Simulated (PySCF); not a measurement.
# C₃H₇NO₂: NMR shifts at several levels of theory

Aim: compute the NMR shifts of C₃H₇NO₂ (`CCC[N+](=O)[O-]`) at several levels, and see how far they spread and what each costs.

The runs use PySCF 2.14.0, with density-fitted response routines of our own; the level of theory stands in each step. All values are computed, except where a source is named. Atoms are numbered from 0 throughout.

**The experiment to reproduce.**

From Pretsch, Buehlmann, Badertscher, Structure Determination of Organic Compounds, 4th ed. (2009), for a solution: 13C shift of C2 against TMS 77.4 ppm; 13C shift of C1 against TMS 21.2 ppm; 13C shift of C0 against TMS 10.8 ppm; 1H shift of H11, H12 against TMS 4.28 ppm; 1H shift of H9, H10 against TMS 2.01 ppm; 1H shift of H6, H7, H8 against TMS 1.03 ppm.

The results are compared with them further down.

**1. Starting geometry**

13 atoms, charge 0, multiplicity 1; geometry from: GFN2-xTB. The atoms were then displaced at random by about 0.01 Å, so the start is not that level's minimum.

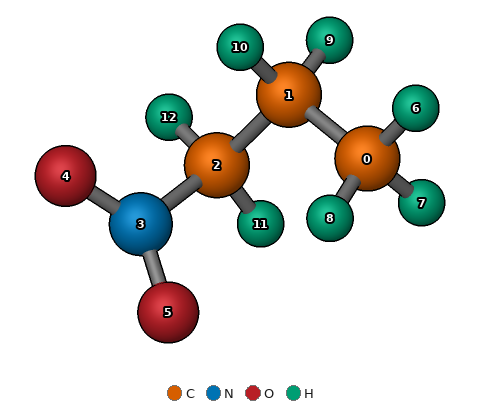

As it starts; carbon orange, nitrogen blue, oxygen red, hydrogen teal, atoms numbered.

**2. Optimising the geometry at PBE0-D3(BJ)/def2-SVP**

What the job is given:

```
{"job": {"xc": "PBE0", "basis": "def2-SVP", "d3": "d3bj", "grid": 1, "shake": 0.01, "kind": "geom"}, "charge": 0, "multiplicity": 1}
C     -1.418140     0.436510     0.189920
C     -0.508480    -0.737150     0.052610
C      0.796780    -0.360090    -0.638470
N      1.638490     0.476900     0.289400
O      2.248220    -0.107970     1.124120
O      1.524770     1.677590     0.166270
H     -2.324920     0.175070     0.730710
H     -1.718740     0.830430    -0.801000
H     -0.962180     1.284570     0.739790
H     -0.986510    -1.515230    -0.527040
H     -0.288780    -1.152110     1.048300
H      0.635220     0.219990    -1.529860
H      1.370060    -1.245400    -0.855070
```

Launch:

```console
$ OMP_NUM_THREADS=1 python probes_run.py task.json out
```

One launch serves the whole session: the jobs run in the order shown.

The log of the run:

```text
step   0  E = -323.04848621  max force = 0.032442
step   1  E = -323.05202192  max force = 0.008297
step   2  E = -323.05219392  max force = 0.005182
step   3  E = -323.05226328  max force = 0.003171
step   4  E = -323.05231451  max force = 0.004841
step   5  E = -323.05238163  max force = 0.002522
step   6  E = -323.05244224  max force = 0.001721
step   7  E = -323.05251013  max force = 0.000429
step   8  E = -323.05253868  max force = 0.000668
step   9  E = -323.05258744  max force = 0.002434
step  10  E = -323.05253324  max force = 0.005192
step  11  E = -323.05270825  max force = 0.003990
step  12  E = -323.05281954  max force = 0.002229
step  13  E = -323.05292999  max force = 0.000631
step  14  E = -323.05294982  max force = 0.000821
step  15  E = -323.05297551  max force = 0.000556
step  16  E = -323.05298230  max force = 0.000258
optimisation converged
```

Wall time 2.2 min (1 thread of AMD EPYC 7R43, shared host); peak memory 0.52 GiB.

Relaxation path: (the energy doesn't fall at every step)

| step | energy from step 0 (eV) | largest force component (eV/Å) |
| --- | --- | --- |
| 0 | 0.0000 | 1.6682 |
| 1 | -0.0962 | 0.4266 |
| 2 | -0.1009 | 0.2665 |
| 3 | -0.1028 | 0.1631 |
| 4 | -0.1042 | 0.2489 |
| 5 | -0.1060 | 0.1297 |
| 6 | -0.1076 | 0.0885 |
| 7 | -0.1095 | 0.0221 |
| 8 | -0.1103 | 0.0343 |
| 9 | -0.1116 | 0.1252 |
| 10 | -0.1101 | 0.2670 |
| 11 | -0.1149 | 0.2052 |
| 12 | -0.1179 | 0.1146 |
| 13 | -0.1209 | 0.0324 |
| 14 | -0.1215 | 0.0422 |
| 15 | -0.1222 | 0.0286 |
| 16 | -0.1223 | 0.0133 |

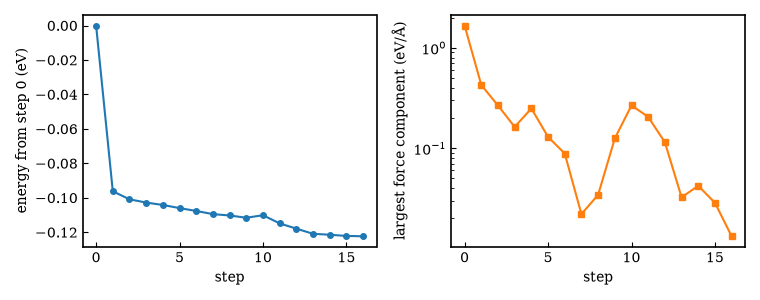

Energy and force, step by step.

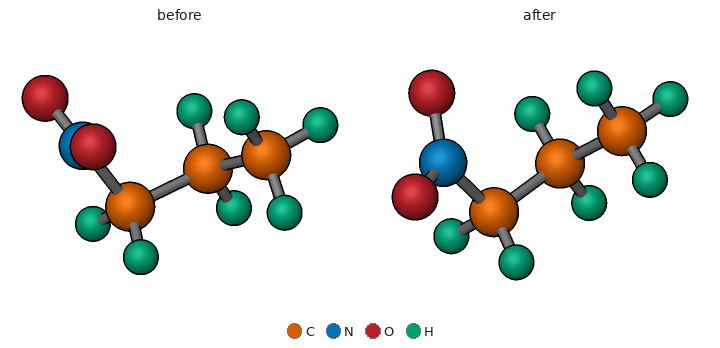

Before and after, at one scale.

Distances of close pairs at the start and the end, largest changes first:

| bond | before (Å) | after (Å) | change (Å) |
| --- | --- | --- | --- |
| C0–C1 | 1.491 | 1.520 | +0.029 |
| C2–H12 | 1.077 | 1.101 | +0.024 |
| C2–H11 | 1.076 | 1.098 | +0.022 |
| N3–O4 | 1.188 | 1.209 | +0.021 |
| C1–H9 | 1.082 | 1.103 | +0.021 |
| C1–C2 | 1.524 | 1.512 | -0.012 |
| C0–H6 | 1.088 | 1.100 | +0.012 |
| C0–H8 | 1.109 | 1.101 | -0.008 |

The final coordinates are the input of the step that follows.

| at the end point | value |
| --- | --- |
| point group (found at 0.08 Å tolerance) | C1 |
| rotational constants (GHz, main isotopes) | 6.651, 2.427, 2.276 |
| dipole moment (D) | 3.56 |

**3. Nuclear shieldings: HF/pcSseg-1**

What the job is given:

```
{"job": {"kind": "nmr", "xc": "HF", "basis": "pcSseg-1", "pop": false}, "charge": 0, "multiplicity": 1}
C     -1.392705     0.283732     0.560593
C     -0.421603    -0.790801     0.099060
C      0.691813    -0.267158    -0.779513
N      1.597939     0.688079    -0.056261
O      1.792097     0.491221     1.120868
O      2.098052     1.567601    -0.715434
H     -2.211458    -0.154137     1.149626
H     -1.841774     0.816774    -0.292548
H     -0.887968     1.024804     1.198781
H     -0.951667    -1.564176    -0.481052
H      0.028775    -1.297856     0.965591
H      0.336044     0.283268    -1.659903
H      1.359642    -1.073278    -1.120137
```

Level: GIAO HF/pcSseg-1 NMR shielding, non-relativistic, gas phase.

The log of the run:

```text
final grid: 104640 points
cycle   1  E = -321.4292972077  dE =  1.485e+00  |g| = 1.126e+00  |ddm| = 3.068e+00
cycle   2  E = -321.5372245668  dE = -1.079e-01  |g| = 9.584e-01  |ddm| = 1.039e+00
cycle   3  E = -321.6856602773  dE = -1.484e-01  |g| = 6.728e-02  |ddm| = 4.802e-01
cycle   4  E = -321.6875483186  dE = -1.888e-03  |g| = 1.822e-02  |ddm| = 9.612e-02
cycle   5  E = -321.6876769698  dE = -1.287e-04  |g| = 5.182e-03  |ddm| = 2.689e-02
cycle   6  E = -321.6876885712  dE = -1.160e-05  |g| = 2.422e-03  |ddm| = 8.890e-03
cycle   7  E = -321.6876901100  dE = -1.539e-06  |g| = 9.758e-04  |ddm| = 3.001e-03
cycle   8  E = -321.6876903818  dE = -2.718e-07  |g| = 3.059e-04  |ddm| = 1.045e-03
cycle   9  E = -321.6876904241  dE = -4.227e-08  |g| = 1.004e-04  |ddm| = 4.277e-04
cycle  10  E = -321.6876904319  dE = -7.845e-09  |g| = 4.389e-05  |ddm| = 1.869e-04
cycle  11  E = -321.6876904334  dE = -1.504e-09  |g| = 1.736e-05  |ddm| = 8.862e-05
cycle  12  E = -321.6876904337  dE = -2.597e-10  |g| = 8.354e-06  |ddm| = 3.918e-05
converged SCF energy = -321.6876904337

GIAO shielding tensors (ppm)
atom      isotropic    diamagn.    paramagn.     s11        s22        s33       span
  0 C      178.647     245.291     -66.644    166.364    178.235    191.343     24.979
  1 C      171.797     245.419     -73.622    164.806    173.137    177.448     12.642
  2 C      117.482     246.369    -128.887     81.328    107.109    164.009     82.681
  3 N     -229.191     310.983    -540.174   -413.387   -366.028     91.843    505.231
  4 O     -337.593     398.310    -735.903   -727.586   -506.688    221.496    949.082
  5 O     -371.293     396.116    -767.409   -762.686   -521.211    170.018    932.704
  6 H       30.450      28.576       1.874     25.756     27.523     38.071     12.316
  7 H       30.953      29.586       1.367     26.560     28.640     37.661     11.101
  8 H       30.485      29.695       0.790     25.739     29.650     36.065     10.325
  9 H       30.505      30.059       0.447     25.825     28.457     37.234     11.408
 10 H       29.196      29.987      -0.791     25.414     26.769     35.405      9.991
 11 H       27.698      29.979      -2.281     24.387     27.393     31.314      6.927
 12 H       27.745      28.703      -0.957     24.711     26.677     31.849      7.138
```

Wall time 7.7 s (1 thread of AMD EPYC 7R43, shared host); peak memory 0.77 GiB.

The references, computed at this level on geometries of the same kind, shield at (ppm): 1H TMS 31.69, 13C TMS 190.8, 15N NH3 265.7, 17O H2O 333.3. Their shielding less the atom's gives the shift. The references are single molecules in the gas phase, so shifts against H2O, NH3, PH3, H3PO4 or CFCl3 are not on the usual liquid scales and can be off by tens of ppm. Atoms listed in one row are averaged.

```csv
atoms,environment,σ (ppm),δ (ppm),measured
C2,sp3 CH2 bonded to N,117.5,73.4,77.4
C1,sp3 CH2,171.8,19.1,21.2
C0,methyl carbon,178.6,12.2,10.8
"H11, H12",hydrogen on an sp3 CH2 bonded to N,27.72,3.96,4.28
"H9, H10",hydrogen on an sp3 CH2,29.85,1.84,2.01
"H6, H7, H8",hydrogen on a methyl carbon,30.63,1.06,1.03
N3,nitro nitrogen,-229.2,494.9,–
"O4, O5",oxygen bonded to N,-354.4,687.8,–
```

Measured values: solution, not stated per compound (mostly CDCl3 or CCl4); Pretsch, Buehlmann, Badertscher, Structure Determination of Organic Compounds, 4th ed. (2009), against TMS.

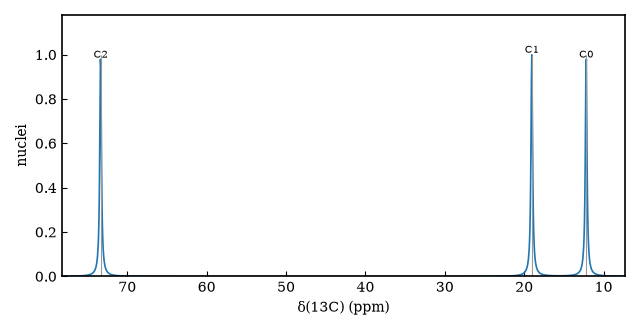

13C lines at the computed shifts, without couplings. Lines are broadened to a width of 0.24 ppm (Lorentzian).

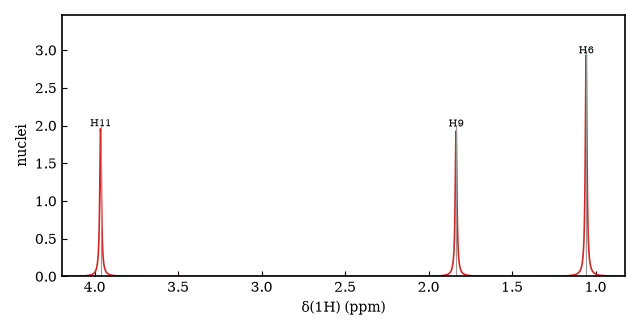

1H lines at the computed shifts, without couplings. Lines are broadened to a width of 0.01 ppm (Lorentzian).

**4. Shielding tensors: LDA/pcSseg-1**

Same as in step 3 but for these lines:

```diff
@@ -1,2 +1,2 @@
-{"job": {"kind": "nmr", "xc": "HF", "basis": "pcSseg-1", "pop": false}, "charge": 0, "multiplicity": 1}
+{"job": {"kind": "nmr", "xc": "LDA", "basis": "pcSseg-1", "pop": false}, "charge": 0, "multiplicity": 1}
 C     -1.392705     0.283732     0.560593
```

Method: GIAO LDA/pcSseg-1 NMR shielding, non-relativistic, gas phase.

The log of the run:

```text
coarse grid: 10832 points
cycle   1  E = -320.6561510035  dE =  9.442e-01  |g| = 1.244e+00  |ddm| = 3.192e+00
cycle   2  E = -319.6411350999  dE =  1.015e+00  |g| = 2.755e+00  |ddm| = 2.415e+00
cycle   3  E = -320.9294941573  dE = -1.288e+00  |g| = 2.310e-01  |ddm| = 1.720e+00
cycle   4  E = -320.9305816919  dE = -1.088e-03  |g| = 2.376e-01  |ddm| = 3.154e-01
cycle   5  E = -320.9364427203  dE = -5.861e-03  |g| = 1.728e-01  |ddm| = 2.351e-01
cycle   6  E = -320.9422719955  dE = -5.829e-03  |g| = 1.922e-02  |ddm| = 1.203e-01
cycle   7  E = -320.9423459478  dE = -7.395e-05  |g| = 4.286e-03  |ddm| = 1.939e-02
cycle   8  E = -320.9423498039  dE = -3.856e-06  |g| = 7.336e-04  |ddm| = 4.778e-03
final grid: 104640 points
cycle   9  E = -321.0232532246  dE = -3.922e-05  |g| = 4.023e-03  |ddm| = 2.320e-02
cycle  10  E = -321.0232454164  dE =  7.808e-06  |g| = 6.987e-03  |ddm| = 7.981e-03
cycle  11  E = -321.0232556668  dE = -1.025e-05  |g| = 2.801e-03  |ddm| = 6.074e-03
cycle  12  E = -321.0232571827  dE = -1.516e-06  |g| = 3.796e-04  |ddm| = 2.002e-03
cycle  13  E = -321.0232572033  dE = -2.063e-08  |g| = 2.349e-04  |ddm| = 4.567e-04
cycle  14  E = -321.0232572124  dE = -9.120e-09  |g| = 5.204e-05  |ddm| = 1.539e-04
cycle  15  E = -321.0232572129  dE = -4.608e-10  |g| = 1.587e-05  |ddm| = 3.877e-05
converged SCF energy = -321.0232572129

GIAO shielding tensors (ppm)
atom      isotropic    diamagn.    paramagn.     s11        s22        s33       span
  0 C      170.015     248.056     -78.041    153.996    169.281    186.768     32.772
  1 C      158.276     248.207     -89.931    151.274    156.670    166.884     15.610
  2 C       99.793     250.369    -150.576     57.399     90.410    151.571     94.172
  3 N     -128.264     311.212    -439.476   -246.161   -175.108     36.476    282.637
  4 O     -307.915     399.775    -707.691   -697.567   -418.365    192.186    889.753
  5 O     -346.962     397.110    -744.071   -736.284   -424.634    120.033    856.317
  6 H       29.744      28.028       1.716     25.261     27.074     36.895     11.634
  7 H       30.199      29.277       0.923     26.159     27.924     36.515     10.356
  8 H       29.733      29.628       0.105     25.357     29.039     34.803      9.447
  9 H       29.429      29.304       0.125     24.827     27.827     35.633     10.805
 10 H       28.530      29.684      -1.154     24.865     26.311     34.413      9.548
 11 H       26.877      30.272      -3.395     23.655     27.086     29.891      6.236
 12 H       26.490      28.506      -2.016     23.668     25.811     29.992      6.324
```

Wall time 24 s (1 thread of AMD EPYC 7R43, shared host); peak memory 0.77 GiB.

In short: δ C2 80.9, C1 22.4, C0 10.7, N3 400.2, H11 4.14, H9 1.85 ppm (means over like atoms).

**5. NMR shieldings: PBE/pcSseg-1**

Same as in step 4 but for these lines:

```diff
@@ -1,2 +1,2 @@
-{"job": {"kind": "nmr", "xc": "LDA", "basis": "pcSseg-1", "pop": false}, "charge": 0, "multiplicity": 1}
+{"job": {"kind": "nmr", "xc": "PBE", "basis": "pcSseg-1", "pop": false}, "charge": 0, "multiplicity": 1}
 C     -1.392705     0.283732     0.560593
```

Method: GIAO PBE/pcSseg-1 NMR shielding, non-relativistic, gas phase.

The log of the run:

```text
coarse grid: 10832 points
cycle   1  E = -322.8981081176  dE =  9.454e-01  |g| = 1.235e+00  |ddm| = 3.187e+00
cycle   2  E = -321.9109553036  dE =  9.872e-01  |g| = 2.719e+00  |ddm| = 2.370e+00
cycle   3  E = -323.1659273554  dE = -1.255e+00  |g| = 2.219e-01  |ddm| = 1.703e+00
cycle   4  E = -323.1673170798  dE = -1.390e-03  |g| = 2.244e-01  |ddm| = 3.101e-01
cycle   5  E = -323.1723755431  dE = -5.058e-03  |g| = 1.675e-01  |ddm| = 2.244e-01
cycle   6  E = -323.1779016682  dE = -5.526e-03  |g| = 1.855e-02  |ddm| = 1.163e-01
cycle   7  E = -323.1779712930  dE = -6.962e-05  |g| = 3.902e-03  |ddm| = 1.800e-02
cycle   8  E = -323.1779745305  dE = -3.238e-06  |g| = 6.790e-04  |ddm| = 4.440e-03
final grid: 104640 points
cycle   9  E = -323.2536314181  dE =  1.094e-05  |g| = 2.148e-02  |ddm| = 3.120e-02
cycle  10  E = -323.2532867850  dE =  3.446e-04  |g| = 4.828e-02  |ddm| = 4.305e-02
cycle  11  E = -323.2537126572  dE = -4.259e-04  |g| = 5.330e-03  |ddm| = 3.031e-02
cycle  12  E = -323.2537176831  dE = -5.026e-06  |g| = 2.078e-03  |ddm| = 4.062e-03
cycle  13  E = -323.2537184220  dE = -7.389e-07  |g| = 7.395e-04  |ddm| = 1.742e-03
cycle  14  E = -323.2537185384  dE = -1.164e-07  |g| = 7.600e-05  |ddm| = 5.998e-04
cycle  15  E = -323.2537185395  dE = -1.133e-09  |g| = 2.665e-05  |ddm| = 7.311e-05
cycle  16  E = -323.2537185397  dE = -1.631e-10  |g| = 5.369e-06  |ddm| = 2.145e-05
converged SCF energy = -323.2537185397

GIAO shielding tensors (ppm)
atom      isotropic    diamagn.    paramagn.     s11        s22        s33       span
  0 C      167.524     247.071     -79.548    152.608    166.266    183.697     31.089
  1 C      156.605     247.498     -90.893    150.020    154.817    164.978     14.958
  2 C      102.242     249.469    -147.227     61.495     94.647    150.583     89.089
  3 N     -121.609     310.955    -432.564   -241.121   -163.604     39.900    281.022
  4 O     -297.626     399.878    -697.504   -674.656   -408.900    190.677    865.333
  5 O     -333.920     397.150    -731.070   -708.515   -414.856    121.612    830.127
  6 H       30.090      28.334       1.755     25.835     27.534     36.899     11.064
  7 H       30.531      29.680       0.851     26.672     28.368     36.554      9.883
  8 H       30.086      30.055       0.031     25.912     29.427     34.920      9.008
  9 H       29.820      29.662       0.158     25.433     28.298     35.729     10.296
 10 H       28.918      30.096      -1.177     25.460     26.774     34.521      9.061
 11 H       27.343      30.664      -3.322     24.246     27.503     30.279      6.032
 12 H       26.961      28.851      -1.891     24.225     26.326     30.330      6.105
```

Run time: 29 s. Hardware: 1 thread of AMD EPYC 7R43, shared host; peak memory 0.69 GiB.

Key values: δ C2 77.8, C1 23.4, C0 12.5, N3 386.7, H11 4.05, H9 1.83 ppm (means over like atoms).

**6. NMR shieldings: BLYP/pcSseg-1**

Same as in step 5 but for these lines:

```diff
@@ -1,2 +1,2 @@
-{"job": {"kind": "nmr", "xc": "PBE", "basis": "pcSseg-1", "pop": false}, "charge": 0, "multiplicity": 1}
+{"job": {"kind": "nmr", "xc": "BLYP", "basis": "pcSseg-1", "pop": false}, "charge": 0, "multiplicity": 1}
 C     -1.392705     0.283732     0.560593
```

Level: GIAO BLYP/pcSseg-1 NMR shielding, non-relativistic, gas phase.

The log of the run:

```text
coarse grid: 10832 points
cycle   1  E = -323.1372834761  dE =  9.590e-01  |g| = 1.297e+00  |ddm| = 3.197e+00
cycle   2  E = -322.0447176608  dE =  1.093e+00  |g| = 2.856e+00  |ddm| = 2.545e+00
cycle   3  E = -323.4289350134  dE = -1.384e+00  |g| = 2.373e-01  |ddm| = 1.850e+00
cycle   4  E = -323.4299765516  dE = -1.042e-03  |g| = 2.441e-01  |ddm| = 3.356e-01
cycle   5  E = -323.4359927169  dE = -6.016e-03  |g| = 1.829e-01  |ddm| = 2.426e-01
cycle   6  E = -323.4425190456  dE = -6.526e-03  |g| = 2.044e-02  |ddm| = 1.262e-01
cycle   7  E = -323.4426034397  dE = -8.439e-05  |g| = 4.515e-03  |ddm| = 1.944e-02
cycle   8  E = -323.4426077390  dE = -4.299e-06  |g| = 7.365e-04  |ddm| = 5.053e-03
final grid: 104640 points
cycle   9  E = -323.5263209721  dE = -2.496e-05  |g| = 1.126e-02  |ddm| = 2.417e-02
cycle  10  E = -323.5262348043  dE =  8.617e-05  |g| = 2.377e-02  |ddm| = 2.253e-02
cycle  11  E = -323.5263444613  dE = -1.097e-04  |g| = 3.748e-03  |ddm| = 1.603e-02
cycle  12  E = -323.5263468174  dE = -2.356e-06  |g| = 1.385e-03  |ddm| = 2.684e-03
cycle  13  E = -323.5263471328  dE = -3.154e-07  |g| = 5.502e-04  |ddm| = 1.193e-03
cycle  14  E = -323.5263471955  dE = -6.276e-08  |g| = 6.177e-05  |ddm| = 4.400e-04
cycle  15  E = -323.5263471963  dE = -7.306e-10  |g| = 2.208e-05  |ddm| = 6.322e-05
converged SCF energy = -323.5263471963

GIAO shielding tensors (ppm)
atom      isotropic    diamagn.    paramagn.     s11        s22        s33       span
  0 C      162.062     246.030     -83.968    146.833    160.584    178.770     31.937
  1 C      150.689     246.784     -96.095    143.940    148.884    159.242     15.302
  2 C       96.174     248.938    -152.764     54.582     89.258    144.682     90.100
  3 N     -133.845     311.030    -444.875   -256.848   -178.526     33.840    290.689
  4 O     -307.799     401.015    -708.813   -689.768   -420.989    187.361    877.129
  5 O     -344.977     398.082    -743.058   -724.307   -428.080    117.457    841.763
  6 H       30.225      28.415       1.810     26.165     27.794     36.715     10.550
  7 H       30.665      29.941       0.724     26.977     28.602     36.417      9.440
  8 H       30.218      30.388      -0.170     26.220     29.633     34.801      8.581
  9 H       29.981      29.757       0.224     25.789     28.590     35.565      9.776
 10 H       29.059      30.312      -1.253     25.782     27.013     34.381      8.599
 11 H       27.509      30.959      -3.450     24.515     27.667     30.346      5.831
 12 H       27.137      28.985      -1.847     24.495     26.579     30.338      5.843
```

Run time: 28 s. Hardware: 1 thread of AMD EPYC 7R43, shared host; peak memory 0.69 GiB.

This run: δ C2 79.1, C1 24.6, C0 13.3, N3 396.4, H11 4.04, H9 1.84 ppm (means over like atoms).

**7. NMR shieldings: BP86/pcSseg-1**

Same as in step 6 but for these lines:

```diff
@@ -1,2 +1,2 @@
-{"job": {"kind": "nmr", "xc": "BLYP", "basis": "pcSseg-1", "pop": false}, "charge": 0, "multiplicity": 1}
+{"job": {"kind": "nmr", "xc": "BP86", "basis": "pcSseg-1", "pop": false}, "charge": 0, "multiplicity": 1}
 C     -1.392705     0.283732     0.560593
```

Method: GIAO BP86/pcSseg-1 NMR shielding, non-relativistic, gas phase.

The log of the run:

```text
coarse grid: 10832 points
cycle   1  E = -323.2717518113  dE =  9.496e-01  |g| = 1.241e+00  |ddm| = 3.188e+00
cycle   2  E = -322.2768390560  dE =  9.949e-01  |g| = 2.727e+00  |ddm| = 2.356e+00
cycle   3  E = -323.5418978999  dE = -1.265e+00  |g| = 2.196e-01  |ddm| = 1.701e+00
cycle   4  E = -323.5435795812  dE = -1.682e-03  |g| = 2.166e-01  |ddm| = 2.979e-01
cycle   5  E = -323.5481882189  dE = -4.609e-03  |g| = 1.645e-01  |ddm| = 2.181e-01
cycle   6  E = -323.5535089458  dE = -5.321e-03  |g| = 1.860e-02  |ddm| = 1.142e-01
cycle   7  E = -323.5535790895  dE = -7.014e-05  |g| = 3.959e-03  |ddm| = 1.769e-02
cycle   8  E = -323.5535824006  dE = -3.311e-06  |g| = 6.656e-04  |ddm| = 4.385e-03
final grid: 104640 points
cycle   9  E = -323.6326955310  dE = -3.805e-05  |g| = 1.055e-02  |ddm| = 2.655e-02
cycle  10  E = -323.6326239859  dE =  7.155e-05  |g| = 2.245e-02  |ddm| = 2.045e-02
cycle  11  E = -323.6327130940  dE = -8.911e-05  |g| = 3.140e-03  |ddm| = 1.456e-02
cycle  12  E = -323.6327147096  dE = -1.616e-06  |g| = 1.430e-03  |ddm| = 2.482e-03
cycle  13  E = -323.6327150666  dE = -3.570e-07  |g| = 5.034e-04  |ddm| = 1.187e-03
cycle  14  E = -323.6327150458  dE =  2.078e-08  |g| = 6.990e-05  |ddm| = 4.092e-04
cycle  15  E = -323.6327150469  dE = -1.087e-09  |g| = 1.596e-05  |ddm| = 6.536e-05
cycle  16  E = -323.6327150470  dE = -5.605e-11  |g| = 4.782e-06  |ddm| = 1.435e-05
converged SCF energy = -323.6327150470

GIAO shielding tensors (ppm)
atom      isotropic    diamagn.    paramagn.     s11        s22        s33       span
  0 C      167.090     247.462     -80.372    152.450    165.947    182.874     30.424
  1 C      156.272     247.892     -91.620    149.578    154.575    164.665     15.087
  2 C      101.634     249.823    -148.189     60.614     93.913    150.377     89.763
  3 N     -124.229     311.299    -435.528   -243.557   -168.291     39.162    282.720
  4 O     -297.863     399.886    -697.749   -673.759   -408.364    188.535    862.294
  5 O     -333.442     397.195    -730.637   -707.323   -413.920    120.919    828.242
  6 H       30.153      28.394       1.759     25.913     27.595     36.952     11.040
  7 H       30.584      29.779       0.804     26.727     28.438     36.587      9.860
  8 H       30.135      30.154      -0.018     25.964     29.487     34.956      8.992
  9 H       29.901      29.749       0.152     25.537     28.373     35.791     10.254
 10 H       28.984      30.187      -1.203     25.561     26.849     34.540      8.979
 11 H       27.391      30.738      -3.347     24.295     27.550     30.328      6.033
 12 H       27.020      28.916      -1.896     24.281     26.408     30.371      6.091
```

Wall time 27 s (1 thread of AMD EPYC 7R43, shared host); peak memory 0.69 GiB.

In short: δ C2 78.1, C1 23.5, C0 12.7, N3 387.3, H11 4.06, H9 1.82 ppm (means over like atoms).

(Part 1 of 2 ends here.)
